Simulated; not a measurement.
# Charge state −1 of Lu_Ga in GaN (F-43m), part 2 of 2

Wanted: the geometry of Lu_Ga at charge −1 in GaN (F-43m), and the states that it brings. We take a cell of 54 host atoms with 1 Ga taken out and 1 Lu put in.

Plane-wave PAW DFT, r2SCAN; relaxation and single points of a defect supercell at fixed charge in a uniform background.

So far: Starting point; Relaxation, r2SCAN.

## Step 2: Relaxation, r2SCAN (continued)

Level of this step: plane-wave PAW DFT, r2SCAN; relaxation of all atoms of a defect supercell at fixed charge in a uniform background; PAW set soft_1.

The steps of the relaxation:

```
step  energy less that of the first step (eV)  largest force component (eV/Å)
   1                                   0.0000                          4.2015
   2                                  -2.5288                          0.9651
   3                                  -2.9183                          0.0418
   4                                  -2.9184                          0.0418
   5                                  -2.9187                          0.0243
   6                                  -2.9189                          0.0180
```

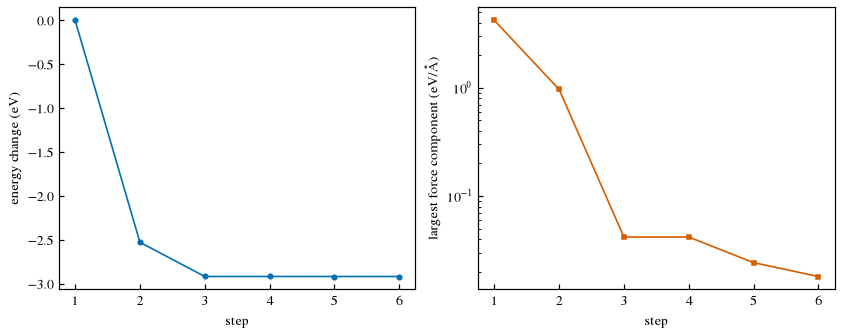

Energy and largest force along the relaxation.

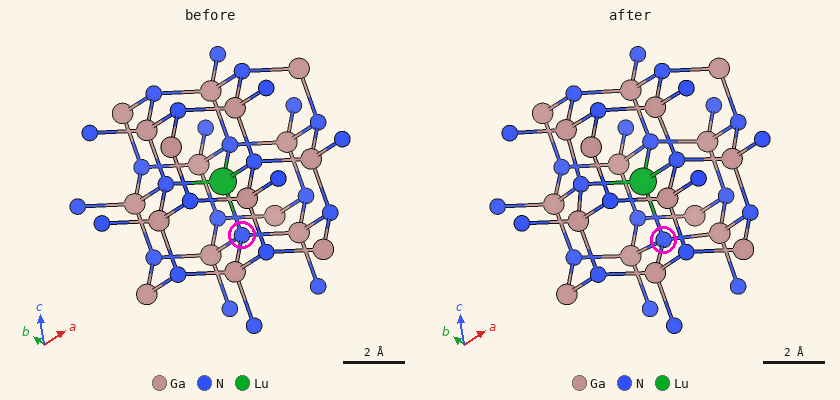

Before and after: the atoms that start within 5 Å of the centre. N34, which moves most, is ringed if it is among them.

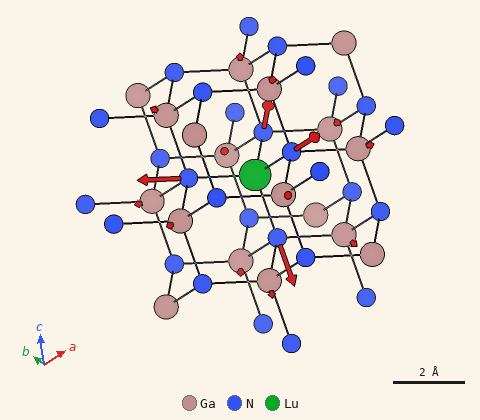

Displacements in the relaxation from the typed sites near the centre, exaggerated, the mean shift taken out; the longest in the cell stands for 0.17 Å.

The atoms that moved most (Å, from the sites as typed, ahead of the random displacement, the mean shift of all atoms taken out):

```
atom      dx      dy      dz  length
 N34  -0.096  -0.096   0.097   0.167
 N18   0.097  -0.096  -0.096   0.166
 N30  -0.096   0.097  -0.095   0.166
 N36   0.094   0.094   0.094   0.163
Ga51  -0.022  -0.005   0.022   0.032
Ga13   0.022  -0.005  -0.022   0.032
Ga47  -0.022   0.022  -0.004   0.032
 Ga5   0.022  -0.022  -0.004   0.032
```

The largest force component ends at 0.0180 eV/Å, within the tolerance of 0.02 eV/Å. The energy fell by 2.92 eV, counted from the randomly displaced start.

Neighbours of Lu35 at the end:

```
atom  distance (Å)
 N18         2.113
 N34         2.113
 N30         2.113
 N36         2.114
Ga17         3.209
Ga33         3.209
Ga29         3.210
Ga21         3.212
 Ga5         3.212
Ga51         3.212
Ga47         3.213
Ga13         3.213
Ga25         3.213
Ga23         3.214
Ga53         3.214
Ga31         3.214
```

## Step 3: Single point on the relaxed structure

This run also reports how far each state near the gap is spread, and the spin density at the nuclei.

qm1_M1.point/input.yaml

```yaml
crystal:
  checkpoint: "../qm1_M1.relax.run"
  host: checkpoint
total_charge: -1
basis:
  ecutwfc: 500
  xc_grid: 2
hamiltonian:
  xc: r2scan
  pseudopotentials: { kind: paw, paw: { folder: soft_1 } }
kpoints:
  mp_grid: { grid: [2, 2, 2], shift: [0.5, 0.5, 0.5] }
magnetization:
  spin_polarized: true
  initial_magnetization: 1
  spin_locking: { lock_magnetization: hard }
scf:
  occupations: { method: fixed }
  max_iter: 100
output:
  forces: true
  eigenvalues: true
  charged_corrections:
    epsilon: 6.0
    static_epsilon: 10.56
    defect_position: [0.333333, 0.666667, 0.666667]
  eigenstates: { localisation: true }
  populations: true
  efg: {}
  band_densities: [{ bands: [v1, v1] }, { bands: [c1, c1] }]
  write_density: true
  write_potential: true
  volumetric_format: npy
  elf: true
checkpoint:
  read: "../qm1_M1.relax.run"
  write: "../qm1_M1.point.run"
  compress: false
  write_wavefunctions: false
  write_every: 100000
```

Run with:

```
$ dft run input.yaml --threads 8 --pin off --max-ram 15073MiB --backend cpu --events-out ev --progress --plain --runs-dir out
```

Numbers of over 12 decimals in the logs are rounded to 6 here.

Output:

```text
[...]
crystal.checkpoint: the structure is that of <dir>, a `relax` run, at its step 6: its result, under r2scan at a charge of -1 e; 54 atoms read, 0 with a starting moment; crystal.structure_sha256 for this input is
Lu: projections on atomic orbitals take those of the free atom [Kr 4d10] 4f14 5s2 5p6 5d1 6s2, of charge +0.00 (hamiltonian.pseudopotentials.projection_atoms); the dataset's partial waves leave at most 4.6e-5 of an orbital's norm unspanned inside its sphere
Lu: output.efg is read without spin–orbit coupling, which moves field gradients at and beside such atoms by some per cent and up to a factor of two; PAW files take it under magnetization.noncollinear and magnetization.spin_orbit
[...]
Crystal: 54 atoms, lattice volume = 614.353 Å³
Basis set: ecut = 500 eV, 15593 PW (Γ), exchange–correlation on 144×144×144 points (8 copies of the dense FFT grid, shifted against one another)
Bands: 304, of which v1, the nominal top of the filled ones, is band 250 counted from 1 (249 counted from 0)
Symmetry: 1 space group operations
[...]
k-points: 4 of 8 (time reversal used)
[...]
Stability of the state it starts from, as read at its close in the collinear treatment: not read, because the mixer in use, unlike msr1, does not test its closes by its own steps (another_mixer); its run was given moments
Starting moments: Σ|m| = 1 μB on 54 of 54 sites; this step starts from the density that it was given
[...]
SCF iter   1: F=—  HF=-123703.861447 eV  |F-HF|=—  |Δ(HF+E_count)|=         —  Δρ=5.96e-7 (↑5.89e-7 ↓5.96e-7)  dr2=5.25e-9  dr2_τ=3.65e-11  dr2_m=1.26e-12  M=1.000 μB ∫|m|=1.083 μB  β_m=1.20  ethr=3.42e-12  ⟨swp⟩=3.1  Hψ=5999  notcnv=0
[...]
SCF iter   2: F=-123703.861447 eV  HF=-123703.861447 eV  |F-HF|=4.57e-9  |Δ(HF+E_count)|=   4.45e-9  Δρ=4.60e-7 (↑4.60e-7 ↓4.58e-7)  dr2=3.24e-9  dr2_τ=2.14e-11  dr2_m=9.21e-14  M=1.000 μB ∫|m|=1.083 μB  ethr=1.05e-12  ⟨swp⟩=7.0  Hψ=13821  notcnv=0
SCF 1 converged in 2 iterations: F = -123703.861447 eV  dr2 = 3.24e-9
[...]
this state was not tested for a lower state beside it, because the mixer in use, unlike msr1, does not test its closes by its own steps (another_mixer; see scf.mixing.algorithm and scf.lower_state_search)
SCF converged after 2 iterations
Magnetization: 1.0000 μB (250.0000 up, 249.0000 down)
Absolute magnetization: 1.0390 μB (∫|ρ↑−ρ↓|, with the PAW one-centre terms)
[...]
Per-site moments (μB) at R_I (Å): [(0.00308641, 0.803535), (0.022253, 0.803297), (0.00331383, 0.803553), [... 51 left out ...]
Free energy (F): -123703.861447 eV
[...]
Internal energy: -123703.861447 eV  (E = F + TS)
E sigma→0 (E₀):  -123703.861447 eV
Fermi energy:    13.173359 (↑ 13.641754, ↓ 9.725905) eV
[...]
--- Forces (eV/Å), atoms counted from 1 ---
  atom   1  Ga    -0.00043755     0.00230123     0.00292325
  atom   2  N     -0.00013538    -0.00014515    -0.00030588
  [... 2 atoms left out ...]
  atom   5  Ga    -0.00132492    -0.00124889     0.00211502
  [... 7 atoms left out ...]
  atom  13  Ga    -0.00276465     0.00250497    -0.00093458
  [... 4 atoms left out ...]
  atom  18  N      0.00073321     0.00100456     0.00139145
  [... 2 atoms left out ...]
  atom  21  Ga     0.00204001    -0.00136326    -0.00169375
  [... 1 atom left out ...]
  atom  23  Ga     0.00264585     0.00250359     0.00225615
  [... 6 atoms left out ...]
  atom  30  N      0.00322822     0.00251446     0.00073649
  atom  31  Ga     0.00129793     0.00158885     0.00262943
  [... 2 atoms left out ...]
  atom  34  N      0.00524831     0.00229525     0.00355113
  atom  35  Lu    -0.01691293    -0.01381515    -0.01811053
  atom  36  N     -0.00001335     0.00096379     0.00427384
  [... 18 atoms left out ...]
  max |Σ_I F_I| component: 3.12e-3 eV/Å
--- PAW observables at the nuclei: V_zz in 10²¹ V/m², potentials from the cell's mean, atoms counted from 1 ---
  [... 8 lines on atoms farther from the defect left out ...]
  atom   5  Ga V_zz =    -1.572584   η = 0.9286   by run symmetry: allowed
            electrostatic potential = -4135.660495 V   contact ρ = 191346.237966 e/Å³   contact ρ_s (e/Å³): all electrons +0.782290, valence +0.771248
  [... 14 lines on atoms farther from the defect left out ...]
  atom  13  Ga V_zz =    -1.574880   η = 0.9280   by run symmetry: allowed
[...]
atom  18  N  V_zz =    -5.089945   η = 0.0301   by run symmetry: allowed
[...]
atom  21  Ga V_zz =    -1.575092   η = 0.9279   by run symmetry: allowed
[...]
atom  23  Ga V_zz =    -1.479376   η = 0.9273   by run symmetry: allowed
[...]
atom  30  N  V_zz =    -5.087433   η = 0.0303   by run symmetry: allowed
[...]
atom  31  Ga V_zz =    -1.480912   η = 0.9255   by run symmetry: allowed
[...]
atom  34  N  V_zz =    -5.092109   η = 0.0300   by run symmetry: allowed
[...]
atom  35  Lu V_zz =    +0.465172   η = 0.1365   by run symmetry: allowed
[...]
atom  36  N  V_zz =    -4.983084   η = 0.0003   by run symmetry: allowed
[...]
--- Charged-cell corrections in eV (Makov–Payne, q = -1.000 e, ε = 6.000 of the electrons, 10.560 with the ions) ---
[...]
E_corr1          = +0.407697  (monopole, q²α_M/2εL)
  F Makov-Payne    = n/a  (the rows are of the electrons' constant alone; dft place-levels tells what screens the charge)
[...]
--- Band table (eV; the first three rows and the last of 8) ---
[...]
[... further k-points left out ...]
--- Löwdin populations: 54 sites ---
  site symbol       q [e]    m [muB]
     0     Ga     12.1906     0.0158
     1      N      5.8183     0.0263
  [... 2 atoms left out ...]
     4     Ga     12.1943     0.0137
  [... 7 atoms left out ...]
    12     Ga     12.1942     0.0137
  [... 4 atoms left out ...]
    17      N      5.8022     0.0179
  [... 2 atoms left out ...]
    20     Ga     12.1943     0.0137
  [... 1 atom left out ...]
    22     Ga     12.1934     0.0127
  [... 6 atoms left out ...]
    29      N      5.8022     0.0180
    30     Ga     12.1934     0.0127
  [... 2 atoms left out ...]
    33      N      5.8022     0.0179
    34     Lu     24.1690     0.0196
    35      N      5.8026     0.0174
  [... 18 atoms left out ...]
  spilling = 0.001691 (of n_electrons = 499.000000)
--- Band densities, each state counted as filled ---
  window                                       electrons  max residual (eV)  cut levels
  bands: [v1, v1]                    1.000000 + 1.000000             2.4e-5           0
  bands: [c1, c1]                    1.000000 + 1.000000             2.4e-4           0
```

Run time: 36 s. Hardware: 8 threads of INTEL XEON PLATINUM 8581C at 2.10GHz (Emerald Rapids), shared host; peak memory 8.1 GiB.

From eigenstates.tsv, first k-point; energies on the run's zero. The participation number counts the atoms that a state is spread over, of 54; bands count from 0.

```
spin  band  energy (eV)  occupation  participation  largest share on  share
down   243        9.151        1.00           24.6               N34   0.09
down   244        9.212        1.00            9.6               N36   0.28
down   245        9.373        1.00           22.3               N30   0.13
down   246        9.373        1.00           22.2               N34   0.13
down   247        9.726        1.00           35.1               N44   0.04
down   248        9.726        1.00           35.1               N40   0.04
down   249       12.705        0.00           52.8               N10   0.02
down   250       14.233        0.00           44.0              Lu35   0.06
down   251       14.388        0.00           45.9              Lu35   0.06
down   252       14.388        0.00           46.0              Lu35   0.06
down   253       14.512        0.00           50.6               N10   0.03
  up   244        9.184        1.00            9.2               N36   0.28
  up   245        9.338        1.00           21.8               N30   0.13
  up   246        9.339        1.00           21.7               N34   0.13
  up   247        9.685        1.00           35.1               N44   0.04
  up   248        9.685        1.00           35.2               N40   0.04
  up   249       12.629        1.00           52.7                N4   0.02
  up   250       14.162        0.00           43.9              Lu35   0.06
  up   251       14.326        0.00           45.8              Lu35   0.06
  up   252       14.327        0.00           45.8              Lu35   0.06
  up   253       14.445        0.00           50.5               N10   0.03
  up   254       14.861        0.00           43.7              Lu35   0.05
```

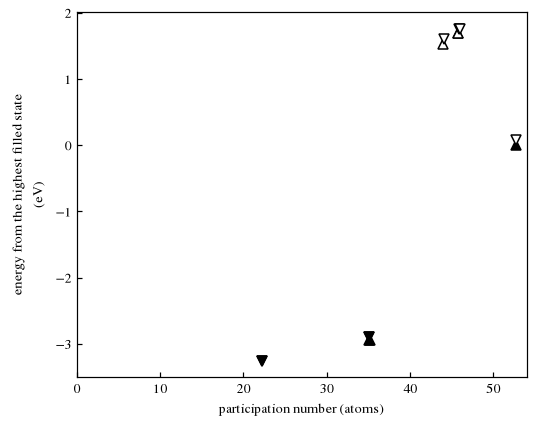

States next to the filling edge at the first k-point: energy against spread. Filled marks are occupied, open marks empty; triangles up and down are the spins.

Löwdin populations of the atoms near the centre, and their excess over far atoms of the same element, which can also hold differences between inequivalent host sites (the log counts sites from 0):

```
atom  distance from the centre (Å)  electrons  excess
Lu35                          0.01     24.169       -
 N36                          2.11      5.803  -0.017
 N18                          2.11      5.802  -0.017
 N34                          2.12      5.802  -0.017
 N30                          2.12      5.802  -0.017
Ga23                          3.21     12.193   0.007
 Ga5                          3.21     12.194   0.007
Ga31                          3.21     12.193   0.007
```

The atoms' spheres hold 0.59 of the 1 μB, none over 0.03 μB.

Isotropic hyperfine couplings from the contact spin densities (Fermi contact term with core polarisation, no dipolar part), the largest:

```
atom  isotope  distance from the centre (Å)  contact spin density (e/Å³)  A (MHz)
 Ga9     69Ga                          5.51                         1.15    183.2
 Ga3     69Ga                          4.50                         1.08    171.6
Ga45     69Ga                          4.50                         1.08    171.6
 Ga7     69Ga                          4.50                         1.08    171.5
Ga15     69Ga                          5.51                         1.06    169.5
Ga27     69Ga                          5.51                         1.06    169.4
Ga11     69Ga                          5.51                         1.06    169.4
Ga39     69Ga                          4.50                        0.998    159.2
 Ga1     69Ga                          4.50                        0.998    159.1
Ga43     69Ga                          4.50                        0.998    159.1
```

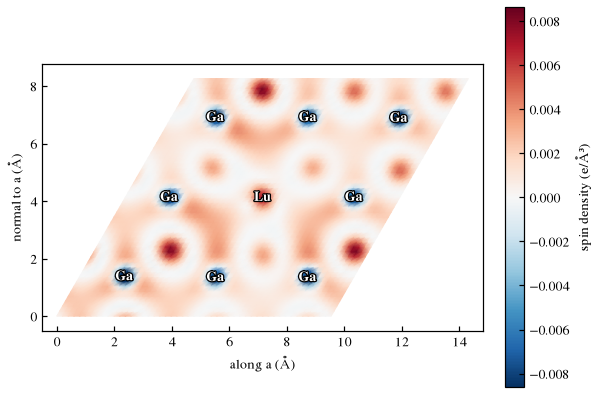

Spin density in the ac plane at fractional y = 0.667, through the centre, with atoms of Ga and Lu within 0.45 Å of it.

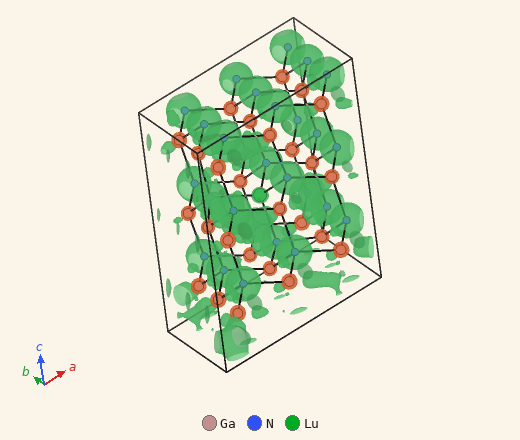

Surfaces of spin density = ±0.0033 e/Å³, which hold about 50 % of the integral of its size. The two colours are the two signs.

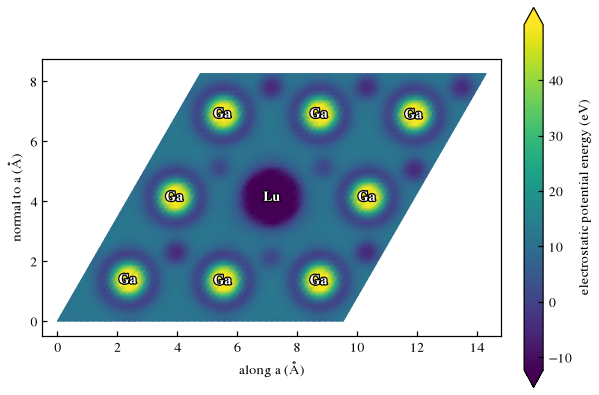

Electrostatic potential energy in the ac plane at fractional y = 0.667, through the centre, with atoms of Ga and Lu within 0.45 Å of it. With pseudopotentials it is smooth inside the atoms' cores, unlike the true potential.

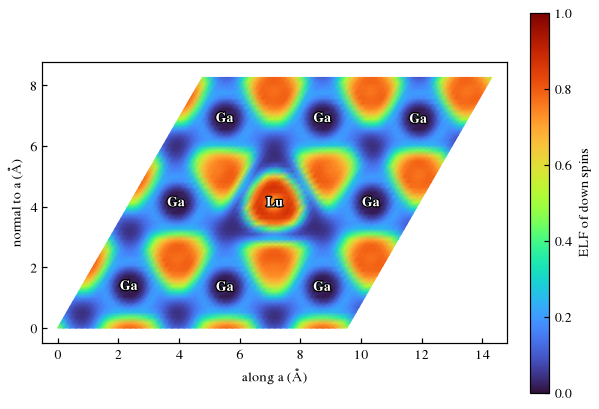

ELF of down spins in the ac plane at fractional y = 0.667, through the centre, with atoms of Ga and Lu within 0.45 Å of it. It is the smooth field of the valence electrons, not physical close to the nuclei.

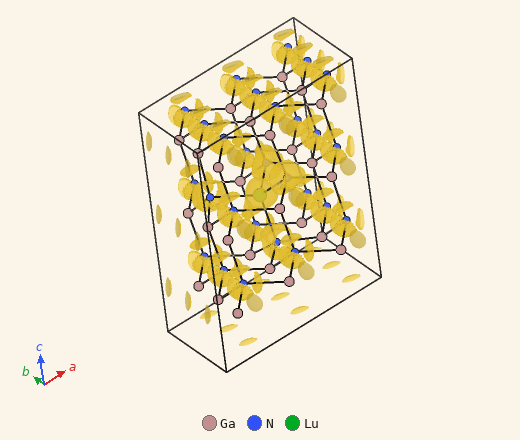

Surface of ELF of down spins = 0.81.

From the caveats of place-levels on the r2SCAN run of this state at a 2×2×2 shifted mesh, each cut to its opening words:

- charge −1 (1 μB): it parts from the run at its places by a charge that spreads by about 2.8 Å along one vector (1.3 Å or more is wide), by its potential at epsilon 6, taken for [...]
- charge −1 (1 μB): a band-filling correction moves a carrier to the host's band edge, which changes its energy by -1.523 eV
- charge −1 (1 μB): flagged: stability check not made

## Step 4: Summary of results

| Property | Result |
| --- | --- |
| charge | −1 |
| total moment | 1.00 μB, locked in the input |
| energy gained in the first finished relaxation of this state as set up | 2.92 eV, from the randomly displaced start |
| largest displacement from the ideal sites | 0.17 Å |
| neighbours of Lu35 | N 2.11, N 2.11, N 2.11, N 2.11, Ga 3.21, Ga 3.21, Ga 3.21, Ga 3.21, Ga 3.21, Ga 3.21, Ga 3.21, Ga 3.21, Ga 3.21, Ga 3.21 Å |
| move of Lu35 off its site | 0.00 Å |
| states at the filling edge | highest filled above lowest empty |

In words: At charge −1 the cell relaxes by 2.92 eV from its start (a figure that depends in part on that start) in its first finished relaxation; after the last one (r2SCAN) atoms stand up to 0.17 Å from the ideal sites. place-levels (r2SCAN) holds charge −1 at 1 μB, and puts (0/−1) at 2.20 eV (with band filling) above the valence top, with a gap of 2.17 eV. The energy fell by 2.919 eV from the randomly displaced start; against the sites as typed, N34 ends farthest off, by 0.17 Å, once the mean shift is taken out. Against a neutral run at the same places, place-levels reads the difference in charge as wide (2.81 Å where it is widest against the cell, wide from 1.35 Å); the carrier so read can be that of either run. Under r2SCAN at a 2×2×2 shifted mesh, the highest filled level lies above the lowest empty one, over k-points or spin channels, which fixed occupations don't describe. Under r2SCAN at a 2×2×2 shifted mesh, the place-levels run that reads this state adds a band-filling term of -1.52 eV, which it does where it finds carriers beyond a band edge of the host. Under r2SCAN the spin or a carrier reads as spread out; as far as it is, those hyperfine couplings shrink as the cell grows and aren't those of a centre alone. Keep in mind: r2SCAN makes the gap too small and tends to spread out bound carriers; spin–orbit coupling, which can matter with heavy atoms, is left out.

[Logs are printed without paths, hosts, clocks, repeated set-up lines and the standing remarks that a program may print on its own settings, such as how far it seeks lower states.]

[Hosts, paths, dates, database ids (printed as entryN), source tags and the programs' standing remarks are cut or masked in the printed files.]

[A defect's name tells the site on which it was built; relaxed atoms can leave that site.]

[For some hosts the program warned that the k-mesh of the response run may be too coarse for force constants and the static dielectric constant; such warnings are not shown here.]
